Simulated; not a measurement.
# Single-point calculation, with input and output: C12H26Se

The run: single-point calculation of C12H26Se, SMILES CCCCCCCCCCCC[SeH]. Method and program: RKS PBE-D4/def2-TZVP.

The geometry comes from this level: PBE-D4/def2-SVP. Figures and captions count atoms from 1; the log counts them from 0 in places.

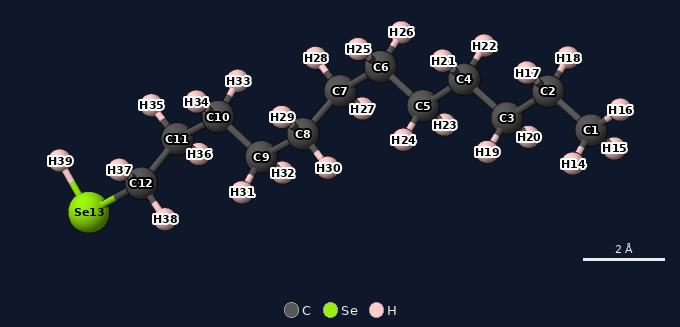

**Figure 1.** The input geometry (ball-and-stick view, seen at a tilt; atoms are numbered from 1 in the order of the input).

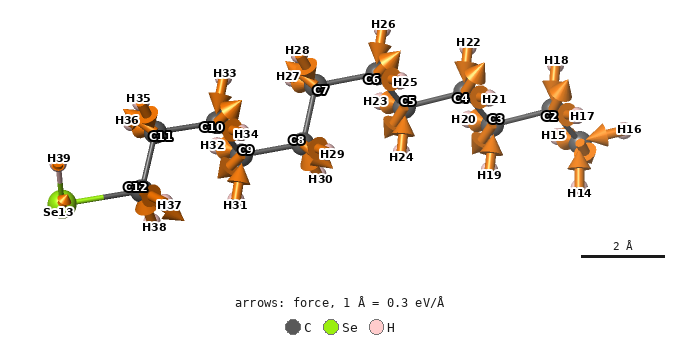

**Figure 2.** Forces on the atoms as orange arrows (ball-and-stick view, seen at a tilt; atoms are numbered from 1 in the order of the input). The largest act on C12 (0.38 eV/Å); H37 (0.32 eV/Å); C2, C3, C4, C5 (0.31 eV/Å); H38 (0.30 eV/Å), among others. The geometry is not a stationary point of this energy.

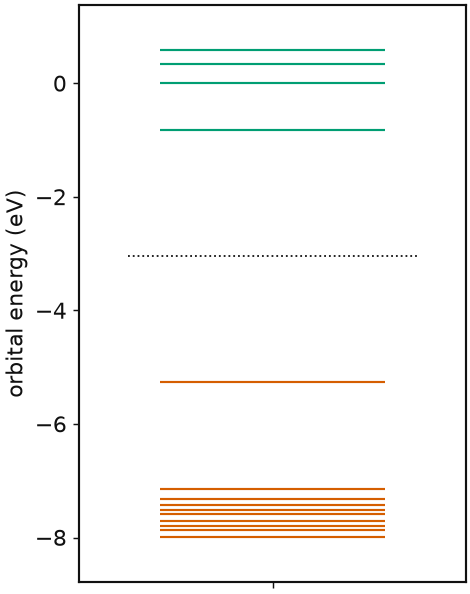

**Figure 3.** Orbital energies near the frontier; the dotted line parts filled from empty levels, and levels within 0.02 eV of each other stand side by side. Highest filled −5.27 eV, lowest empty −0.83 eV, 4.44 eV apart.

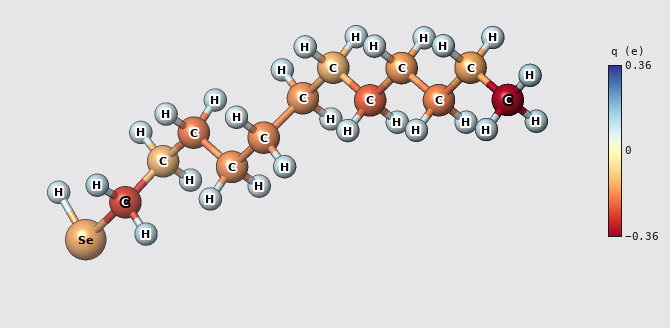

**Figure 4.** Mulliken charges, as the colour of each atom (ball-and-stick view, seen at a tilt; Mulliken charges depend strongly on the basis). By element: C −0.34 to −0.13, Se −0.15 and H +0.08 to +0.13 e.

The input that produced these results follows, with the program's output.

Input file:
```yaml
crystal:
  periodic: [false, false, false]
  atoms:
    - {symbol: C, position_ang: [-6.759942, 0.086517, -0.987362]}
    - {symbol: C, position_ang: [-5.683853, 0.330267, 0.071373]}
    - {symbol: C, position_ang: [-4.279020, -0.087454, -0.374384]}
    - {symbol: C, position_ang: [-3.196482, 0.149764, 0.681557]}
    - {symbol: C, position_ang: [-1.792032, -0.272715, 0.241499]}
    - {symbol: C, position_ang: [-0.720707, -0.037635, 1.311881]}
    - {symbol: C, position_ang: [0.690462, -0.511410, 0.937947]}
    - {symbol: C, position_ang: [1.334274, 0.250336, -0.227668]}
    - {symbol: C, position_ang: [2.764741, -0.192119, -0.570070]}
    - {symbol: C, position_ang: [3.806697, 0.132837, 0.507798]}
    - {symbol: C, position_ang: [5.233732, -0.343510, 0.189705]}
    - {symbol: C, position_ang: [5.869798, 0.366140, -1.003931]}
    - {symbol: Se, position_ang: [7.703732, -0.238551, -1.429667]}
    - {symbol: H, position_ang: [-6.544140, 0.649696, -1.919662]}
    - {symbol: H, position_ang: [-6.821076, -0.987935, -1.260780]}
    - {symbol: H, position_ang: [-7.763897, 0.398181, -0.634554]}
    - {symbol: H, position_ang: [-5.671297, 1.407389, 0.352065]}
    - {symbol: H, position_ang: [-5.946392, -0.216224, 1.004952]}
    - {symbol: H, position_ang: [-4.011020, 0.460024, -1.307029]}
    - {symbol: H, position_ang: [-4.288378, -1.165324, -0.656275]}
    - {symbol: H, position_ang: [-3.184700, 1.228138, 0.960760]}
    - {symbol: H, position_ang: [-3.468033, -0.394211, 1.615096]}
    - {symbol: H, position_ang: [-1.801314, -1.351930, -0.035557]}
    - {symbol: H, position_ang: [-1.526761, 0.272570, -0.691397]}
    - {symbol: H, position_ang: [-0.687821, 1.047020, 1.564372]}
    - {symbol: H, position_ang: [-1.035874, -0.550738, 2.247370]}
    - {symbol: H, position_ang: [0.661077, -1.597222, 0.689246]}
    - {symbol: H, position_ang: [1.338165, -0.427738, 1.837046]}
    - {symbol: H, position_ang: [1.333526, 1.340403, 0.004318]}
    - {symbol: H, position_ang: [0.702428, 0.137379, -1.134516]}
    - {symbol: H, position_ang: [3.061884, 0.286651, -1.528188]}
    - {symbol: H, position_ang: [2.773600, -1.288877, -0.766586]}
    - {symbol: H, position_ang: [3.499556, -0.326511, 1.471520]}
    - {symbol: H, position_ang: [3.814615, 1.232202, 0.688861]}
    - {symbol: H, position_ang: [5.875652, -0.186039, 1.083283]}
    - {symbol: H, position_ang: [5.235391, -1.439891, 0.005210]}
    - {symbol: H, position_ang: [5.890689, 1.465864, -0.862419]}
    - {symbol: H, position_ang: [5.315232, 0.170145, -1.944050]}
    - {symbol: H, position_ang: [8.277480, 0.204512, -0.131764]}
basis:
  gaussian: {orbitals: def2-TZVP, fitting: {mean_field: def2-universal-jkfit}, initial_orbitals: start.molden}
hamiltonian: {xc: pbe, dispersion: d4}
scf: {omitted_lower_state_checks: [starts]}
output: {forces: true, orbitals: {seedname: orbitals}}
```

Command:
```bash
dft run in.yaml --threads 2 --pin off --events-out ev --progress --plain --max-ram 22528MiB --backend cuda --devices 0, --max-vram 18GiB
```

Output:
```
Functional definition: PBE
  name "PBE"
  cite "Perdew, Burke & Ernzerhof, Phys. Rev. Lett. 77, 3865 (1996) doi:10.1103/PhysRevLett.77.3865"
  parent pbe
  parameter kappa = 0.804
  parameter beta = 0.06672455060314922
  exchange = pbe_x(kappa = kappa, mu = beta*pi^2/3)
  correlation = pbe_c(beta = beta)
these checks for a lower state are left out or cut short: starts
1634 factors; integrals over basis functions are off by at most 5.4e-1 eV
mean field evaluation 1: about -78194.8947 eV, gradient 1.6e1 eV
mean field evaluation 2: about -78195.1597 eV, gradient 2.5e-1 eV
mean field evaluation 4: about -78195.1682 eV, gradient 5.3e-4 eV
mean field -78195.16823673 eV, -2873.6194301113 hartree, gradient 1.0e-5 eV, S^2 0.000000; 0 other end points of the search recorded, 0 dependent functions left out
the calculation of the forces begins
reference -78195.16832396 eV, -2873.6194333167 hartree; 66, 66 occupied and 510, 510 virtual orbitals, 1634 factors
Total energy: -78196.08363677 eV, -2873.6530704423 hartree
Atom 0 at    -6.759942     0.086517    -0.987362 Å, force    -0.160733    -0.053689    -0.201577 eV/Å
Atom 1 at    -5.683853     0.330267     0.071373 Å, force    -0.017120     0.117701     0.286225 eV/Å
Atom 2 at    -4.279020    -0.087454    -0.374384 Å, force     0.060602    -0.119918    -0.273966 eV/Å
Atom 3 at    -3.196482     0.149764     0.681557 Å, force    -0.057465     0.117092     0.277684 eV/Å
Atom 4 at    -1.792032    -0.272715     0.241499 Å, force     0.060025    -0.110367    -0.284614 eV/Å
Atom 5 at    -0.720707    -0.037635     1.311881 Å, force    -0.083925     0.139425     0.229503 eV/Å
Atom 6 at     0.690462    -0.511410     0.937947 Å, force     0.151299    -0.212810     0.120938 eV/Å
Atom 7 at     1.334274     0.250336    -0.227668 Å, force    -0.153869     0.208277    -0.125272 eV/Å
Atom 8 at     2.764741    -0.192119    -0.570070 Å, force     0.087869    -0.137958    -0.233083 eV/Å
Atom 9 at     3.806697     0.132837     0.507798 Å, force    -0.089969     0.147500     0.229877 eV/Å
Atom 10 at     5.233732    -0.343510     0.189705 Å, force     0.168132    -0.212638     0.114349 eV/Å
Atom 11 at     5.869798     0.366140    -1.003931 Å, force    -0.251374     0.234947    -0.164530 eV/Å
Atom 12 at     7.703732    -0.238551    -1.429667 Å, force    -0.010382     0.036830     0.092714 eV/Å
Atom 13 at    -6.544140     0.649696    -1.919662 Å, force    -0.044216    -0.136433     0.247256 eV/Å
Atom 14 at    -6.821076    -0.987935    -1.260780 Å, force     0.024923     0.272857     0.082592 eV/Å
Atom 15 at    -7.763897     0.398181    -0.634554 Å, force     0.267861    -0.076175    -0.077868 eV/Å
Atom 16 at    -5.671297     1.407389     0.352065 Å, force    -0.001925    -0.261402    -0.088570 eV/Å
Atom 17 at    -5.946392    -0.216224     1.004952 Å, force     0.062525     0.118906    -0.241285 eV/Å
Atom 18 at    -4.011020     0.460024    -1.307029 Å, force    -0.068013    -0.115986     0.232012 eV/Å
Atom 19 at    -4.288378    -1.165324    -0.656275 Å, force    -0.004605     0.254043     0.083137 eV/Å
Atom 20 at    -3.184700     1.228138     0.960760 Å, force     0.000927    -0.252423    -0.083705 eV/Å
Atom 21 at    -3.468033    -0.394211     1.615096 Å, force     0.065676     0.113510    -0.231240 eV/Å
Atom 22 at    -1.801314    -1.351930    -0.035557 Å, force    -0.002435     0.250378     0.081882 eV/Å
Atom 23 at    -1.526761     0.272570    -0.691397 Å, force    -0.066270    -0.119971     0.238848 eV/Å
Atom 24 at    -0.687821     1.047020     1.564372 Å, force    -0.000563    -0.254587    -0.076366 eV/Å
Atom 25 at    -1.035874    -0.550738     2.247370 Å, force     0.078606     0.107316    -0.229092 eV/Å
Atom 26 at     0.661077    -1.597222     0.689246 Å, force    -0.004796     0.259682     0.046703 eV/Å
Atom 27 at     1.338165    -0.427738     1.837046 Å, force    -0.164745    -0.006276    -0.218552 eV/Å
Atom 28 at     1.333526     1.340403     0.004318 Å, force     0.010957    -0.259276    -0.040796 eV/Å
Atom 29 at     0.702428     0.137379    -1.134516 Å, force     0.160690     0.012941     0.224319 eV/Å
Atom 30 at     3.061884     0.286651    -1.528188 Å, force    -0.076367    -0.105000     0.242679 eV/Å
Atom 31 at     2.773600    -1.288877    -0.766586 Å, force    -0.007272     0.256643     0.062021 eV/Å
Atom 32 at     3.499556    -0.326511     1.471520 Å, force     0.085268     0.100037    -0.243657 eV/Å
Atom 33 at     3.814615     1.232202     0.688861 Å, force     0.002942    -0.258259    -0.058671 eV/Å
Atom 34 at     5.875652    -0.186039     1.083283 Å, force    -0.162415    -0.028780    -0.225079 eV/Å
Atom 35 at     5.235391    -1.439891     0.005210 Å, force    -0.011998     0.277100     0.039020 eV/Å
Atom 36 at     5.890689     1.465864    -0.862419 Å, force     0.021376    -0.313503    -0.026709 eV/Å
Atom 37 at     5.315232     0.170145    -1.944050 Å, force     0.151826     0.035732     0.255973 eV/Å
Atom 38 at     8.277480     0.204512    -0.131764 Å, force    -0.021048    -0.025467    -0.063098 eV/Å
Dipole moment:    -0.306377     0.099310     0.189880 e Å
Checks for a lower state left out: starts
```

Key numbers:

| quantity | value |
| --- | --- |
| outcome | converged |
| total energy | −78196.0836 eV |
| mean-field energy | −78195.1683 eV |
| dispersion energy | −0.9153 eV |
| SCF solution under orbital rotations | stable |
| HOMO | −5.27 eV |
| LUMO | −0.83 eV |
| largest force (length of the vector) | 0.381 eV/Å |
| dipole moment | 1.80 D |
| hardware | 2 CPU threads and a GPU, shared host |
| wall time | 3.9 s (CPU time 5.9 s) |
| peak memory | 1 GiB |

Hardware: one NVIDIA H100 GPU, with 2 threads of AMD EPYC 7R13. The machine and GPU were shared with other jobs. The program was a development build.
